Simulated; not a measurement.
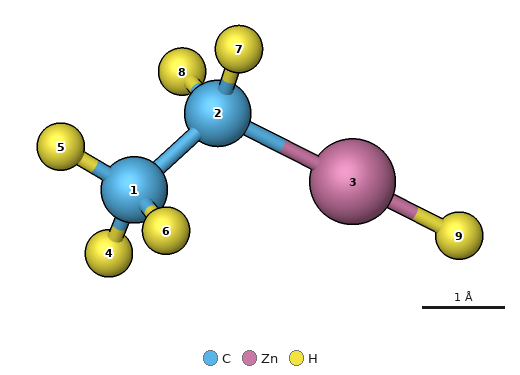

Figure 1. The input geometry (ball-and-stick view, seen at a tilt; atoms are numbered from 1 in the order of the input). Sticks mark near contacts. Bond lengths as drawn: C–C 1.53 Å, C–H 1.09 to 1.10 Å, C–Zn 1.95 Å and H–Zn 1.55 Å.

## Molecular dynamics, with input and output: C₂H₆Zn (part 1 of 2)

- system: C₂H₆Zn, SMILES C[CH2][ZnH]
- method: UKS BLYP-d4/def2-SVP

The geometry comes from this level: PBE0-D4/def2-TZVP. Figures and captions count atoms from 1; the log counts them from 0 in places.

Input:
```yaml
crystal:
  periodic: [false, false, false]
  atoms:
    - {symbol: C, position_ang: [-0.472425, 0.644608, -0.804115]}
    - {symbol: C, position_ang: [0.516906, -0.341386, -0.182835]}
    - {symbol: Zn, position_ang: [0.223445, -0.750791, 1.705963]}
    - {symbol: H, position_ang: [-1.501838, 0.279453, -0.751874]}
    - {symbol: H, position_ang: [-0.253925, 0.830572, -1.861339]}
    - {symbol: H, position_ang: [-0.454204, 1.615030, -0.300422]}
    - {symbol: H, position_ang: [1.539838, 0.038517, -0.287209]}
    - {symbol: H, position_ang: [0.500076, -1.287580, -0.736053]}
    - {symbol: H, position_ang: [-0.009272, -1.074623, 3.200784]}
basis:
  gaussian: {orbitals: def2-SVP}
magnetization: {spin_polarized: true, initial_magnetization: 0}
hamiltonian: {xc: {name: BLYP}, dispersion: d4}
md: {timestep: 0.5 fs, n_steps: 20, ensemble: nvt_langevin, temperature: 1000, initial_velocities: maxwell_boltzmann, friction: 0.01, seed: 25}
```

Run as:
```bash
dft run in.yaml --threads 4 --pin off --events-out ev --progress --plain --max-ram 10444MiB
```

Log:
```
Functional definition: BLYP
  name "BLYP"
  cite "Becke, Phys. Rev. A 38, 3098 (1988) doi:10.1103/PhysRevA.38.3098"
  cite "Lee, Yang & Parr, Phys. Rev. B 37, 785 (1988) doi:10.1103/PhysRevB.37.785"
  parameter beta = 0.0042
  parameter a = 0.04918
  parameter b = 0.132
  parameter c = 0.2533
  parameter d = 0.349
  exchange = b88_x(beta = beta)
  correlation = lyp_c(a = a, b = b, c = c, d = d)
1022 factors; their error is unknown
mean field evaluation 1: about -50568.3514 eV, gradient 5.8e1 eV
mean field evaluation 2: about -50509.5051 eV, gradient 1.2e2 eV
mean field evaluation 4: about -50582.4354 eV, gradient 1.1e1 eV
mean field evaluation 8: about -50582.9780 eV, gradient 1.7e-1 eV
mean field evaluation 16: about -50582.9781 eV, gradient 4.8e-5 eV
mean field -50582.97812550 eV, -1858.8901597381 hartree, gradient 4.8e-5 eV, S^2 0.000000; 0 other end points of the search recorded, 0 dependent functions left out
the calculation of the forces begins
reference -50582.97844455 eV, -1858.8901714630 hartree; 24, 24 occupied and 65, 65 virtual orbitals, 1022 factors
md step     0: t =     0.00 fs  T =   888.9 K  F+E_penalty+E_count = -50583.27725052 eV  E_kin = 1.034080 eV  (28 SCF iters)
these checks for a lower state are left out or cut short: starts, cluster_reference, orbital_swaps, neighbouring_geometries, increment
1022 factors; their error is unknown
mean field -50582.94797751 eV, -1858.8890518199 hartree, gradient 1.3e-5 eV, S^2 0.000000; 0 other end points of the search recorded, 0 dependent functions left out
[... from here on the field's lines of each further geometry are left out, up to the last ...]
md step     1: t =     0.50 fs  T =   840.1 K  F+E_penalty+E_count = -50583.24717970 eV  E_kin = 0.977273 eV  (32 SCF iters, 3 dispersion substeps)
md step     2: t =     1.00 fs  T =   764.3 K  F+E_penalty+E_count = -50583.18382013 eV  E_kin = 0.889196 eV  (31 SCF iters, 3 dispersion substeps)
md step     3: t =     1.50 fs  T =   661.0 K  F+E_penalty+E_count = -50583.10315854 eV  E_kin = 0.768991 eV  (31 SCF iters, 3 dispersion substeps)
md step     4: t =     2.00 fs  T =   606.9 K  F+E_penalty+E_count = -50583.02477133 eV  E_kin = 0.706062 eV  (32 SCF iters, 3 dispersion substeps)
md step     5: t =     2.50 fs  T =   551.8 K  F+E_penalty+E_count = -50582.96645883 eV  E_kin = 0.641983 eV  (32 SCF iters, 3 dispersion substeps)
md step     6: t =     3.00 fs  T =   508.0 K  F+E_penalty+E_count = -50582.93425114 eV  E_kin = 0.590985 eV  (33 SCF iters, 3 dispersion substeps)
md step     7: t =     3.50 fs  T =   469.7 K  F+E_penalty+E_count = -50582.92240565 eV  E_kin = 0.546419 eV  (32 SCF iters, 3 dispersion substeps)
md step     8: t =     4.00 fs  T =   462.7 K  F+E_penalty+E_count = -50582.92391424 eV  E_kin = 0.538318 eV  (31 SCF iters, 3 dispersion substeps)
md step     9: t =     4.50 fs  T =   428.0 K  F+E_penalty+E_count = -50582.92662096 eV  E_kin = 0.497902 eV  (32 SCF iters, 3 dispersion substeps)
md step    10: t =     5.00 fs  T =   483.8 K  F+E_penalty+E_count = -50582.91300747 eV  E_kin = 0.562818 eV  (32 SCF iters, 3 dispersion substeps)
md step    11: t =     5.50 fs  T =   461.9 K  F+E_penalty+E_count = -50582.87444015 eV  E_kin = 0.537305 eV  (32 SCF iters, 3 dispersion substeps)
md step    12: t =     6.00 fs  T =   390.4 K  F+E_penalty+E_count = -50582.81588766 eV  E_kin = 0.454204 eV  (32 SCF iters, 3 dispersion substeps)
md step    13: t =     6.50 fs  T =   371.4 K  F+E_penalty+E_count = -50582.74027884 eV  E_kin = 0.432101 eV  (32 SCF iters, 3 dispersion substeps)
md step    14: t =     7.00 fs  T =   338.7 K  F+E_penalty+E_count = -50582.65615651 eV  E_kin = 0.394020 eV  (32 SCF iters, 3 dispersion substeps)
md step    15: t =     7.50 fs  T =   300.7 K  F+E_penalty+E_count = -50582.58687207 eV  E_kin = 0.349812 eV  (31 SCF iters, 3 dispersion substeps)
md step    16: t =     8.00 fs  T =   295.3 K  F+E_penalty+E_count = -50582.55973885 eV  E_kin = 0.343551 eV  (32 SCF iters, 3 dispersion substeps)
md step    17: t =     8.50 fs  T =   311.1 K  F+E_penalty+E_count = -50582.58210461 eV  E_kin = 0.361965 eV  (31 SCF iters, 3 dispersion substeps)
md step    18: t =     9.00 fs  T =   349.1 K  F+E_penalty+E_count = -50582.64731934 eV  E_kin = 0.406066 eV  (32 SCF iters, 3 dispersion substeps)
md step    19: t =     9.50 fs  T =   420.1 K  F+E_penalty+E_count = -50582.74270412 eV  E_kin = 0.488702 eV  (32 SCF iters, 3 dispersion substeps)
the calculation of the forces begins
reference -50582.55092129 eV, -1858.8744602729 hartree; 24, 24 occupied and 65, 65 virtual orbitals, 1022 factors
1022 factors; their error is unknown
mean field evaluation 192: about -50582.5506 eV, gradient 3.2e-4 eV
mean field -50582.55059918 eV, -1858.8744484355 hartree, gradient 1.8e-5 eV, S^2 0.000000; 1 other end points of the search recorded, 0 dependent functions left out
the calculation of the forces begins
reference -50582.55092129 eV, -1858.8744602729 hartree; 24, 24 occupied and 65, 65 virtual orbitals, 1022 factors
md step    20: t =    10.00 fs  T =   508.3 K  F+E_penalty+E_count = -50582.84807211 eV  E_kin = 0.591348 eV  (31 SCF iters, 3 dispersion substeps)
```

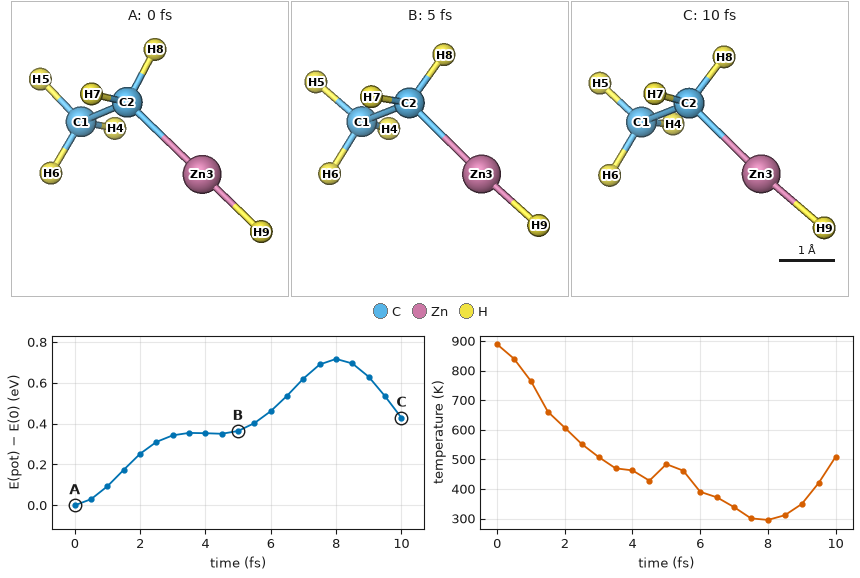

Figure 2. Frames of the molecular dynamics (ball-and-stick, seen at a tilt) above the curves, on which the letters mark them. The trajectory kept here has 21 frames over 10 fs. The temperature starts at 889 K, ranges from 295 to 889 K and averages 385 K over the second half. The potential energy ends 0.429 eV above its first value. After an unweighted best fit of the last frame on the first, the root-mean-square displacement is 0.12 Å, and H4 has moved furthest (0.21 Å).

```
Total energy: -50582.84839422 eV, -1858.8853922016 hartree
Atom 0 at    -0.526521     0.667324    -0.763820 Å, force    -0.781615     0.030491     1.567519 eV/Å
Atom 1 at     0.509571    -0.399248    -0.147082 Å, force    -3.058355     0.992287    -1.113802 eV/Å
Atom 2 at     0.246980    -0.745299     1.682218 Å, force     0.290486    -0.373402     2.164978 eV/Å
Atom 3 at    -1.656604     0.362018    -0.770087 Å, force     1.510012     0.188639     0.730667 eV/Å
Atom 4 at    -0.428098     0.893236    -1.807290 Å, force     0.812542     0.029329    -1.427213 eV/Å
Atom 5 at    -0.411047     1.679033    -0.256807 Å, force    -0.341980    -0.718406    -0.199989 eV/Å
Atom 6 at     1.524943    -0.115915    -0.331806 Å, force     1.211343     0.115229    -0.513031 eV/Å
Atom 7 at     0.205650    -1.363607    -0.575566 Å, force     0.580737    -0.473827    -0.535377 eV/Å
Atom 8 at     0.302143    -1.166543     3.258668 Å, force    -0.223170     0.209660    -0.673752 eV/Å
Dipole moment:    -0.036068     0.029550    -0.165634 e Å
```

Trajectory as extended XYZ (Å, eV, eV/Å), 21 frames, from step=0 to step=20:
```
9
Properties=species:S:1:pos:R:3:forces:R:3 step=0 time_fs=0.0 energy=-50583.27725 temperature=888.9
C    -0.4724    0.6446   -0.8041    0.1068  -0.1174   0.0995
C     0.5169   -0.3414   -0.1828   -0.1485   0.0274   0.2631
Zn    0.2234   -0.7508    1.7060   -0.0188  -0.0221   0.1090
H    -1.5018    0.2795   -0.7519   -0.5392  -0.1688   0.0076
H    -0.2539    0.8306   -1.8613    0.0886   0.1157  -0.5477
H    -0.4542    1.6150   -0.3004   -0.0049   0.5125   0.2380
H     1.5398    0.0385   -0.2872    0.5246   0.1723  -0.0340
H     0.5001   -1.2876   -0.7361    0.0057  -0.4894  -0.2579
H    -0.0093   -1.0746    3.2008   -0.0143  -0.0302   0.1225
9
Properties=species:S:1:pos:R:3:forces:R:3 step=1 time_fs=0.5 energy=-50583.24718 temperature=840.1
C    -0.4759    0.6460   -0.8011    0.9508   0.0628  -0.4366
C     0.5177   -0.3462   -0.1775   -0.1735   0.4779   0.1996
Zn    0.2241   -0.7508    1.7048    0.0219   0.0240   0.0152
H    -1.4923    0.3120   -0.7552   -1.2810  -0.5634   0.0782
H    -0.2640    0.8437   -1.8721    0.0762  -0.0189  -0.1356
H    -0.4640    1.6155   -0.3113    0.1036   0.7342   0.4042
H     1.5478    0.0386   -0.2831    0.2533  -0.0013  -0.0622
H     0.4711   -1.2922   -0.7170    0.1056  -0.6382  -0.3905
H     0.0132   -1.0741    3.1850   -0.0570  -0.0771   0.3277
9
Properties=species:S:1:pos:R:3:forces:R:3 step=2 time_fs=1.0 energy=-50583.18382 temperature=764.3
C    -0.4791    0.6470   -0.7981    1.7595   0.2743  -0.8901
C     0.5190   -0.3512   -0.1726   -0.1772   0.8228   0.0728
Zn    0.2249   -0.7506    1.7034    0.0622   0.0690  -0.0721
H    -1.4851    0.3417   -0.7585   -1.9929  -0.9058   0.1436
H    -0.2747    0.8582   -1.8824    0.0756  -0.1558   0.2354
H    -0.4709    1.6172   -0.3200    0.1965   0.8858   0.5306
H     1.5570    0.0395   -0.2800   -0.0338  -0.1832  -0.0857
H     0.4428   -1.2995   -0.7001    0.2054  -0.6837  -0.4607
H     0.0364   -1.0727    3.1707   -0.0954  -0.1233   0.5263
9
Properties=species:S:1:pos:R:3:forces:R:3 step=3 time_fs=1.5 energy=-50583.10316 temperature=661.0
C    -0.4819    0.6476   -0.7952    2.4239   0.4702  -1.2735
C     0.5206   -0.3559   -0.1681   -0.2010   1.0294  -0.1134
Zn    0.2256   -0.7501    1.7018    0.1010   0.1124  -0.1560
H    -1.4810    0.3664   -0.7621   -2.5674  -1.1613   0.1994
H    -0.2854    0.8729   -1.8928    0.0841  -0.2891   0.5769
H    -0.4753    1.6193   -0.3263    0.2685   0.9794   0.6193
H     1.5660    0.0402   -0.2781   -0.2907  -0.3519  -0.1067
H     0.4149   -1.3091   -0.6852    0.3108  -0.6201  -0.4664
H     0.0597   -1.0715    3.1573   -0.1293  -0.1689   0.7205
9
Properties=species:S:1:pos:R:3:forces:R:3 step=4 time_fs=2.0 energy=-50583.02477 temperature=606.9
C    -0.4846    0.6484   -0.7923    2.8217   0.6338  -1.5596
C     0.5218   -0.3604   -0.1634   -0.2344   1.1619  -0.3272
Zn    0.2264   -0.7496    1.7003    0.1314   0.1467  -0.2108
H    -1.4824    0.3871   -0.7658   -2.8716  -1.3070   0.2387
H    -0.2952    0.8869   -1.9023    0.0957  -0.4109   0.8741
H    -0.4785    1.6229   -0.3303    0.3229   0.9956   0.6633
H     1.5748    0.0404   -0.2759   -0.5293  -0.5051  -0.1259
H     0.3880   -1.3189   -0.6720    0.4189  -0.5062  -0.4414
H     0.0826   -1.0711    3.1459   -0.1554  -0.2088   0.8888
9
Properties=species:S:1:pos:R:3:forces:R:3 step=5 time_fs=2.5 energy=-50582.96646 temperature=551.8
C    -0.4871    0.6490   -0.7897    2.8247   0.7184  -1.7356
C     0.5226   -0.3650   -0.1591   -0.2981   1.2136  -0.5601
Zn    0.2272   -0.7491    1.6985    0.1517   0.1676  -0.2236
H    -1.4912    0.4042   -0.7705   -2.7875  -1.3289   0.2658
H    -0.3044    0.9006   -1.9091    0.1195  -0.5184   1.0873
H    -0.4801    1.6267   -0.3325    0.3591   0.9659   0.6850
H     1.5823    0.0398   -0.2736   -0.7305  -0.6385  -0.1469
H     0.3617   -1.3300   -0.6602    0.5341  -0.3406  -0.3877
H     0.1045   -1.0730    3.1369   -0.1730  -0.2390   1.0156
9
Properties=species:S:1:pos:R:3:forces:R:3 step=6 time_fs=3.0 energy=-50582.93425 temperature=508.0
C    -0.4889    0.6492   -0.7873    2.4362   0.7496  -1.8022
C     0.5233   -0.3700   -0.1551   -0.4217   1.2205  -0.7869
Zn    0.2282   -0.7486    1.6969    0.1619   0.1714  -0.1831
H    -1.5066    0.4170   -0.7762   -2.3389  -1.2480   0.2949
H    -0.3147    0.9129   -1.9126    0.1672  -0.6063   1.2111
H    -0.4803    1.6309   -0.3329    0.3743   0.8801   0.6793
H     1.5865    0.0386   -0.2718   -0.8479  -0.7411  -0.1714
H     0.3364   -1.3409   -0.6499    0.6514  -0.1702  -0.3278
H     0.1245   -1.0774    3.1310   -0.1826  -0.2559   1.0861
```

Timing: the run behind this (9 atoms in its input) took 28 s on 4 threads of Arm Neoverse V2. The host was shared, and the program was a development build.
